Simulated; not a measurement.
**FeMoAs₂: band-structure calculation**

The run: band-structure calculation of FeMoAs₂ (P4/nmm, 8 atoms in the cell). Method and program: DFT PBE, scalar-relativistic, plane waves, PAW, no spin polarisation.

The structure was made by a generator, so it may or may not be a known phase. Figures and captions count atoms from 1; the log counts them from 0 in places.

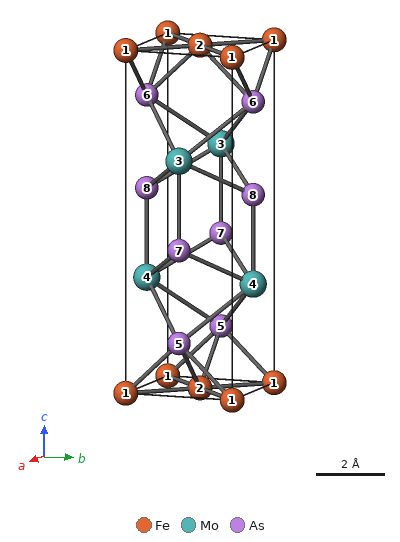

*The input geometry (ball-and-stick view of the cell of the calculation, seen slightly off an axis; atoms are numbered from 1 in the order of the input). An atom can appear more than once, as a periodic image.*

**Results in brief**

- outcome: converged
- space group (tolerance 0.01 Å): P4/nmm (129)
- electrons treated: 120
- free energy: −38296.0049 eV
- Fermi energy: 17.319 eV
- gap on the k-point mesh: none (metallic)
- pressure: 0.02 GPa
- largest force (length of the vector): 0.003 eV/Å
- hardware: 1 thread of Intel Xeon @ 2.50GHz (Skylake/Cascade Lake), 12 GiB of memory available, shared host
- wall time: 3.3 min
- peak memory: 1.1 GiB

**Notes**

The run has no spin polarisation, so a magnetic state may lie lower.

**The input**
```yaml
crystal:
  lattice:
    - [3.4115272388, 0.0, 0.0]
    - [0.0, 3.4115272388, 0.0]
    - [0.0, 0.0, 10.3667903691]
  atoms:
    - { symbol: Fe, position: [0.0, 0.0, 0.0] }
    - { symbol: Fe, position: [0.5, 0.5, 0.0] }
    - { symbol: Mo, position: [0.0, 0.5, 0.6869138858] }
    - { symbol: Mo, position: [0.5, 0.0, 0.3130861142] }
    - { symbol: As, position: [0.0, 0.5, 0.1552212673] }
    - { symbol: As, position: [0.5, 0.0, 0.8447787327] }
    - { symbol: As, position: [0.0, 0.5, 0.4261702116] }
    - { symbol: As, position: [0.5, 0.0, 0.5738297884] }
basis:
  ecutwfc: 420
kpoints:
  mp_grid: { grid: [12, 12, 4] }
  band_path:
    path:
      - [[0.0, 0.0, 0.0], [0.0, 0.5, 0.0], [0.5, 0.5, 0.0], [0.0, 0.0, 0.0], [0.0, 0.0, 0.5], [0.0, 0.5, 0.5], [0.5, 0.5, 0.5], [0.0, 0.0, 0.5]]
      - [[0.0, 0.5, 0.0], [0.0, 0.5, 0.5]]
      - [[0.5, 0.5, 0.0], [0.5, 0.5, 0.5]]
    npoints: 14
hamiltonian:
  xc: pbe
scf:
  occupations: { method: gaussian, width: 0.1 }
  n_extra_bands: 20
output:
  forces: true
  stress: true
  eigenvalues: true
  populations: true
  dos: { projected: true, de: 0.02, nscf_kmesh: { grid: [15, 15, 5] } }
  bader: true
  write_density: true
  write_potential: true
  elf: true
  volumetric_format: npy
```

Run as:
```bash
dft run input.yaml --threads 1 --pin off --max-ram 2560MiB --backend cpu --events-out ev --progress --plain --runs-dir out
```

**The program's output**
```
scf.n_extra_bands = 20 over 60 filled bands (N_el = 120.0): the run solves 80 bands
Engine: dft, x86_64-unknown-linux-gnu
Pseudopotentials: kind: paw
Pseudopotential: Fe, paw, valence charge 16, recommended cutoff 420 eV (normal), Fe.paw
Pseudopotential: Mo, paw, valence charge 14, recommended cutoff 420 eV (normal), Mo.paw
Pseudopotential: As, paw, valence charge 15, recommended cutoff 420 eV (normal), As.paw
Functional definition: PBE
  parameter kappa = 0.804
  parameter beta = 0.06672455060314922
  exchange = pbe_x(kappa = kappa, mu = beta*pi^2/3)
  correlation = pbe_c(beta = beta)
Crystal: 8 atoms, lattice volume = 120.654 Å³
Basis set: ecut = 420 eV, 2351 PW (Γ), exchange–correlation on 48×48×144 points (8 copies of the dense FFT grid, shifted against one another)
Bands: 80, of which v1, the nominal top of the filled ones, is band 60 counted from 1 (59 counted from 0)
Symmetry: 16 space group operations
Space group: P4/nmm (ITA 129), of the structure as read, at distance tolerance 4.9e-5 Å
k-points: 84 of 576
Non-local potential: Fe, projectors of the file, l = 0: 3, l = 1: 2, l = 2: 3, l = 3: 1
Non-local potential: Mo, projectors of the file, l = 0: 3, l = 1: 2, l = 2: 2, l = 3: 1
Non-local potential: As, projectors of the file, l = 0: 2, l = 1: 2, l = 2: 3, l = 3: 1
PAW form: soft (Blöchl's): semilocal exchange-correlation on the pseudo side does not see the compensation charge
PAW one-centre angular grid: Fe, 590 points (default); XC on 64 Gauss nodes
PAW one-centre angular grid: Mo, 590 points (default); XC on 64 Gauss nodes
PAW one-centre angular grid: As, 590 points (default); XC on 64 Gauss nodes
Initial density: superposition of atomic densities (neutral atoms: chi_scale 0, normalization atom), corrected by the library's trained network
Initial wavefunctions: pseudopotential atomic-orbital guess
Functional: x = pbe(κ = 0.804, μ = 0.2195149727645171), c = pbe(β = 0.06672455060314922)
SCF iter   1: F=—  HF=-38296.018436 eV  |F-HF|=—  |Δ(HF+E_count)|=         —  Δρ=1.42e-2  dr2=3.29e-1  ethr=1.77e-3  ⟨swp⟩=5.1  Hψ=22984  notcnv=0  defer=110
preconditioner: auto → Kerker (q_TF=auto, 2.726 Å⁻¹)  [metal: Δε(μ)=0.003 eV  Ē_g=8.425 eV  σ=0.100 eV  W_gap=0.01  n_scr=48 (ndim 8)  ℏωp=23.4 eV  f_vac=0.000  D(μ)=11.08/eV (n_scr^D=128)]
SCF iter   2: F=—  HF=-38296.007346 eV  |F-HF|=—  |Δ(HF+E_count)|=   1.11e-2  Δρ=6.40e-3  dr2=1.01e-1  ethr=2.74e-4  ⟨swp⟩=1.2  Hψ=7773  notcnv=0  defer=233
SCF iter   3: F=—  HF=-38296.004959 eV  |F-HF|=—  |Δ(HF+E_count)|=   2.39e-3  Δρ=1.25e-3  dr2=5.47e-3  ethr=8.38e-5  ⟨swp⟩=1.0  Hψ=5703  notcnv=0  defer=233
SCF iter   4: F=—  HF=-38296.004760 eV  |F-HF|=—  |Δ(HF+E_count)|=   1.99e-4  Δρ=4.37e-4  dr2=6.39e-4  ethr=4.56e-6  ⟨swp⟩=1.0  Hψ=5703  notcnv=0  defer=233
SCF iter   5: F=—  HF=-38296.004737 eV  |F-HF|=—  |Δ(HF+E_count)|=   2.37e-5  Δρ=1.42e-4  dr2=2.88e-5  ethr=5.32e-7  ⟨swp⟩=2.0  Hψ=6443  notcnv=0  defer=233
SCF iter   6: F=—  HF=-38296.004851 eV  |F-HF|=—  |Δ(HF+E_count)|=   1.15e-4  Δρ=4.61e-5  dr2=1.28e-5  ethr=2.40e-8  ⟨swp⟩=2.0  Hψ=6971  notcnv=0  defer=233
SCF iter   7: F=—  HF=-38296.004851 eV  |F-HF|=—  |Δ(HF+E_count)|=   4.54e-7  Δρ=2.04e-5  dr2=3.32e-6  ethr=1.07e-8  ⟨swp⟩=1.0  Hψ=5703  notcnv=0  defer=233
SCF iter   8: F=—  HF=-38296.004850 eV  |F-HF|=—  |Δ(HF+E_count)|=   1.75e-7  Δρ=8.73e-6  dr2=1.59e-7  ethr=2.77e-9  ⟨swp⟩=2.1  Hψ=7805  notcnv=0  defer=233
SCF iter   9: F=-38296.004850 eV  HF=-38296.004850 eV  |F-HF|=1.26e-8  |Δ(HF+E_count)|=   7.67e-8  Δρ=2.82e-6  dr2=1.93e-8  ethr=8.33e-11  ⟨swp⟩=12.1  Hψ=46258  notcnv=0
SCF 1 converged in 9 iterations: F = -38296.004850 eV  dr2 = 1.93e-8
  greatest PAW one-centre occupation: 1.001 electrons in one spin orbital (limit 2), on the Fe atom at site 1 (counted from 0), in its partial waves of l = 1
```

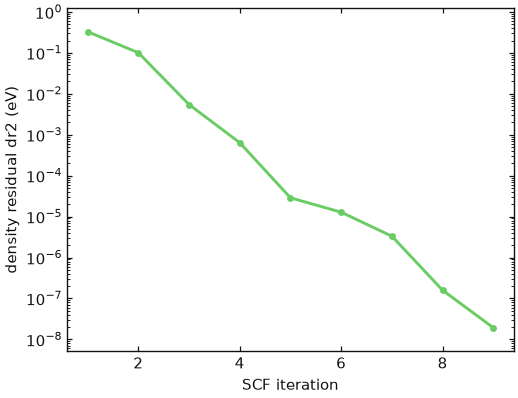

*Convergence of the self-consistent field: density residual dr2 against the SCF iteration.*

The residual falls at every step.

```
NSCF: frozen V_eff on 129 k-points
NSCF: frozen V_eff on 108 k-points
SCF converged after 9 iterations
Free energy (F): -38296.004850 eV
Harris-Foulkes:  -38296.004850 eV  (|F-HF|=1.26e-8)
Internal energy: -38295.953708 eV  (E = F + TS)
E sigma→0 (E₀):  -38295.979279 eV
Entropy (-TS):   -0.051142 eV (-6.393 meV/atom)
Fermi energy:    17.319362 eV
--- Per-component energies (eV) ---
  E_band       = -1231.685446
  E_kinetic    = 2013.850350
  E_local      = -13105.611247  (includes V_loc(G=0)·N_el)
  E_nonlocal   = -1954.486148
  E_hartree    = 6432.997581
  E_xc         = -923.586510
  E_vxc        = -1084.570118  (∫ρ·V_xc dr)
  E_paw        = -16481.410389  (= ΣΔE_a)
  E_vpaw       = 33.133765  (= ΣTr[D̂ρ^β])
  E_aug_tail   = 0.001948  (compensation charges beyond the density's cutoff)
  E_ewald      = -14277.709294
  E_smearing   = -0.051142  (= −TS)
  E_closure    = 0.000000  (closes the sum)
  Σ components = -38296.004850   (vs F -38296.004850, Δ=0.00e0)
--- Forces (eV/Å), atoms counted from 1 ---
  atom   1  Fe     0.00000000     0.00000000     0.00000000
  atom   2  Fe     0.00000000     0.00000000     0.00000000
  atom   3  Mo     0.00000000     0.00000000     0.00137347
  atom   4  Mo    -0.00000000     0.00000000    -0.00137347
  atom   5  As    -0.00000000     0.00000000    -0.00152685
  atom   6  As     0.00000000     0.00000000     0.00152685
  atom   7  As     0.00000000     0.00000000     0.00340811
  atom   8  As    -0.00000000     0.00000000    -0.00340811
  max |Σ_I F_I| component: 1.43e-17 eV/Å
--- Stress (GPa, compression-positive) ---
        0.013087      -0.000000       0.000000
       -0.000000       0.013087       0.000000
        0.000000       0.000000       0.026103
  P = ⅓ Tr σ = 0.0174 GPa (0.174 kbar)
--- Band table (eV; the first three rows and the last of 84) ---
  k-point 0: bands = ["-69.3977", "-69.3064", "-44.0186", "-44.0184", "-35.6671", "-35.6671", "-35.4467", "-35.3636", "-35.3433", "-35.3433", "-19.0068", "-18.9883", "-18.9883", "-18.9811", "-18.9750", "-18.9673", "-18.9673", "-18.9632", "-18.9512", "-18.9434", "-18.7297", "-18.7297", "-18.7286", "-18.7286", "-18.7265", "-18.7237", "-18.7215", "-18.7209", "-18.7112", "-18.7109", "-18.1171", "-18.0799", "-18.0706", "-18.0706", "-18.0625", "-18.0625", "2.5104", "4.1524", "4.3185", "6.9562", "9.9525", "12.2685", "13.2590", "13.6825", "13.6825", "13.9467", "13.9467", "14.2277", "14.2762", "14.5263", "15.2528", "15.6076", "15.6076", "15.8112", "16.4057", "16.4057", "16.6739", "16.7035", "17.1545", "17.2012", "17.4339", "17.4339", "18.0165", "18.7747", "18.7747", "18.9481", "19.3187", "19.6196", "20.0004", "20.0004", "21.8087", "22.0832", "22.0832", "22.4664", "22.5326", "23.6904", "25.2322", "25.3190", "25.3190", "25.7208"]
  k-point 1: bands = ["-69.3977", "-69.3064", "-44.0186", "-44.0184", "-35.6671", "-35.6671", "-35.4467", "-35.3636", "-35.3433", "-35.3433", "-19.0068", "-18.9883", "-18.9883", "-18.9811", "-18.9750", "-18.9673", "-18.9673", "-18.9632", "-18.9512", "-18.9434", "-18.7299", "-18.7299", "-18.7285", "-18.7285", "-18.7265", "-18.7237", "-18.7216", "-18.7209", "-18.7112", "-18.7109", "-18.1171", "-18.0799", "-18.0706", "-18.0706", "-18.0625", "-18.0625", "2.5355", "3.8256", "4.7334", "6.7339", "10.2945", "12.0271", "13.0847", "13.6333", "13.6333", "14.0360", "14.0360", "14.2277", "14.2939", "14.5034", "15.2846", "15.4419", "15.4419", "15.7800", "16.5780", "16.5780", "16.6850", "17.1434", "17.1536", "17.2020", "17.5379", "17.5379", "18.0165", "18.4460", "18.4460", "18.9481", "18.9566", "19.8742", "20.3167", "20.3167", "21.7048", "21.8574", "21.8574", "22.3308", "22.4213", "23.9906", "24.9047", "25.0556", "25.6244", "25.6244"]
  k-point 2: bands = ["-69.3977", "-69.3064", "-44.0186", "-44.0184", "-35.6671", "-35.6671", "-35.4467", "-35.3636", "-35.3433", "-35.3433", "-19.0068", "-18.9883", "-18.9883", "-18.9811", "-18.9750", "-18.9673", "-18.9673", "-18.9632", "-18.9512", "-18.9434", "-18.7300", "-18.7300", "-18.7284", "-18.7284", "-18.7265", "-18.7237", "-18.7216", "-18.7208", "-18.7112", "-18.7109", "-18.1171", "-18.0800", "-18.0706", "-18.0706", "-18.0625", "-18.0625", "2.5635", "3.6664", "5.0109", "6.4925", "10.8021", "11.5664", "12.9817", "13.5989", "13.5989", "14.1165", "14.1165", "14.2277", "14.3162", "14.4759", "15.2960", "15.3043", "15.3043", "15.7544", "16.6960", "16.7092", "16.7092", "17.1528", "17.2028", "17.8627", "17.8627", "17.8971", "17.9547", "17.9547", "18.0164", "18.2969", "18.9481", "20.1539", "20.6543", "20.6543", "21.5186", "21.5684", "21.5684", "22.2235", "22.3255", "24.4518", "24.5324", "24.6894", "26.0305", "26.0305"]
  k-point 83: bands = ["-69.3512", "-69.3512", "-44.0041", "-44.0041", "-35.7147", "-35.7147", "-35.4036", "-35.4036", "-35.3110", "-35.3110", "-19.0014", "-19.0014", "-18.9947", "-18.9947", "-18.9771", "-18.9771", "-18.9635", "-18.9635", "-18.9491", "-18.9491", "-18.7354", "-18.7354", "-18.7326", "-18.7326", "-18.7207", "-18.7207", "-18.7144", "-18.7144", "-18.7120", "-18.7120", "-18.1659", "-18.1659", "-18.1531", "-18.1531", "-18.0537", "-18.0537", "5.4171", "5.4171", "7.0171", "7.0171", "10.5014", "10.5014", "11.4008", "11.4008", "12.0860", "12.0860", "12.7099", "12.7099", "14.3056", "14.3056", "14.7955", "14.7955", "14.9677", "14.9677", "15.8003", "15.8003", "16.6643", "16.6643", "17.4413", "17.4413", "17.4417", "17.4417", "18.5333", "18.5333", "18.6660", "18.6660", "19.4858", "19.4858", "20.3597", "20.3597", "20.4175", "20.4175", "21.4899", "21.4899", "22.5883", "22.5883", "24.0704", "24.0704", "25.4261", "25.4261"]
--- Löwdin populations: 8 sites ---
  site symbol       q [e]
     0     Fe     15.7306
     1     Fe     15.7306
     2     Mo     13.8944
     3     Mo     13.8944
     4     As     15.1080
     5     As     15.1080
     6     As     14.9086
     7     As     14.9086
  spilling = 0.005973 (of n_electrons = 120.000000)
--- Bader charges: 8 sites ---
  site symbol  charge [e]  shift [e]
     0     Fe      0.1591     0.0027
     1     Fe      0.1591     0.0027
     2     Mo      0.6764     0.0001
     3     Mo      0.6764     0.0001
     4     As     -0.4921     0.0027
     5     As     -0.4921     0.0027
     6     As     -0.3434     0.0001
     7     As     -0.3434     0.0001
  estimated error of the sums over rays = 5.1e-4 e
```

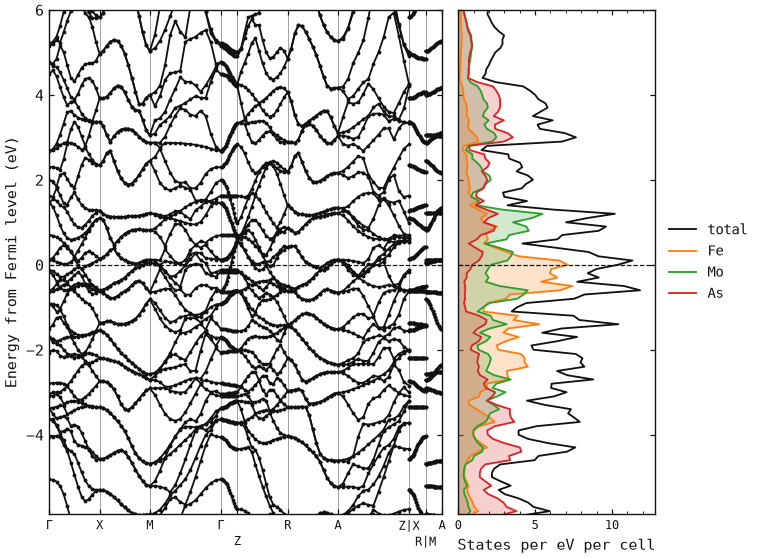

*Band structure along Γ–X–M–Γ–Z–R–A–Z|X–R|M–A and density of states (projected on Löwdin-orthogonalised atomic shells), with energies from the Fermi level.*

Bands cross the Fermi level: a metal at this level of theory.

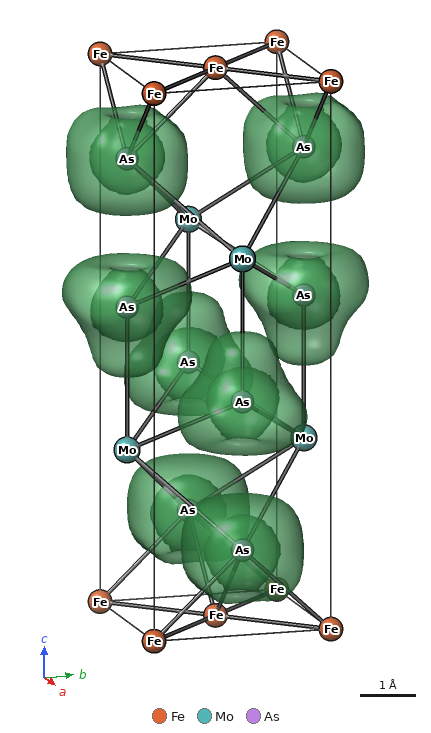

*Isosurface of the ELF at 0.55 (green), seen slightly off an axis. Core shells and regions of very low density are left out. Sticks mark near contacts. The outline is the cell set on symmetry axes.*

Values along the shortest contacts: Fe–As (2.34 Å): the ELF is about 0.45 at the midpoint. Fe–Fe (2.41 Å): the ELF is about 0.30 at the midpoint (no localised pair between them). The fields are those of the smooth PAW valence density.

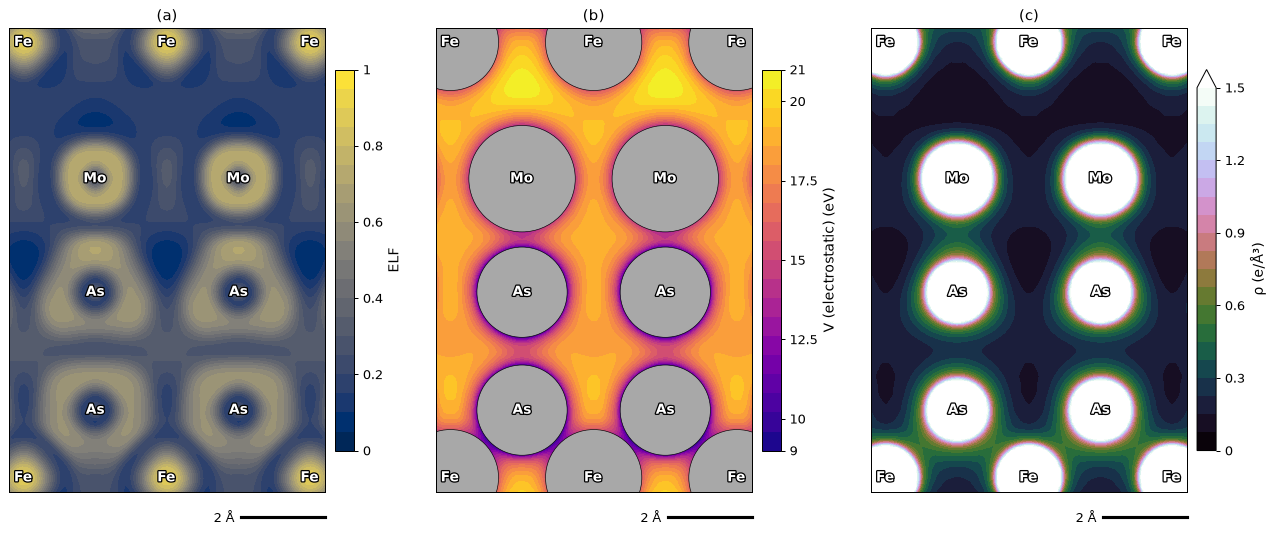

*(a) electron localisation function; (b) electrostatic potential (local pseudopotential plus Hartree) felt by an electron; (c) valence pseudo-density on the (100) plane of the conventional cell. Grey discs, where drawn, cover atomic cores.*

The section cuts through Fe, Mo and As sites. Fe–As (2.34 Å): ρ is about 0.53 e/Å³ halfway; the ELF is about 0.45 at the midpoint. Mo–As (2.70 Å): the density is about 0.4 e/Å³ at the midpoint; the ELF is about 0.50 at the midpoint. Away from the nuclei the density in this plane falls to 0.08 e/Å³ at its lowest. The strong features right at Fe and Mo lie inside the PAW spheres (semicore, d or f shells) and say nothing about bonding. Outside the cores the potential energy rises away from the atoms and is highest about 2.0 Å from the nearest atoms; outside the discs it spans about 11 eV, and its zero is arbitrary.

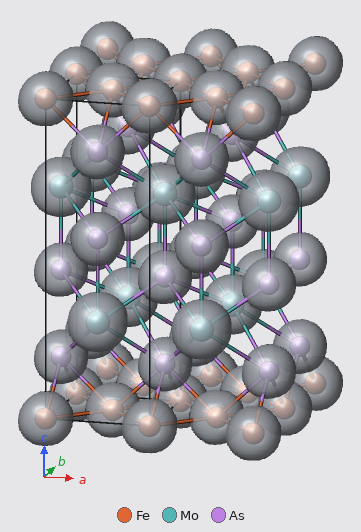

*Isosurface of the valence charge density (pseudo) at 0.8 e/Å³ (grey), seen slightly off an axis. Sticks mark near contacts. The outline is the cell set on symmetry axes.*

At this value the density breaks into separate islands; it holds about 75 % of the electrons treated as valence (semicore included). It is pinched off along the Fe–As (2.34 Å), Fe–Fe (2.41 Å), Mo–As (2.68 Å) and Mo–As (2.92 Å) contacts. On the grid the lowest density along these lines, outside the cores, is 0.52 e/Å³ (Fe–As, 2.34 Å), 0.41 e/Å³ (Fe–Fe, 2.41 Å), 0.39 e/Å³ (Mo–As, 2.68 Å) and 0.25 e/Å³ (Mo–As, 2.92 Å).
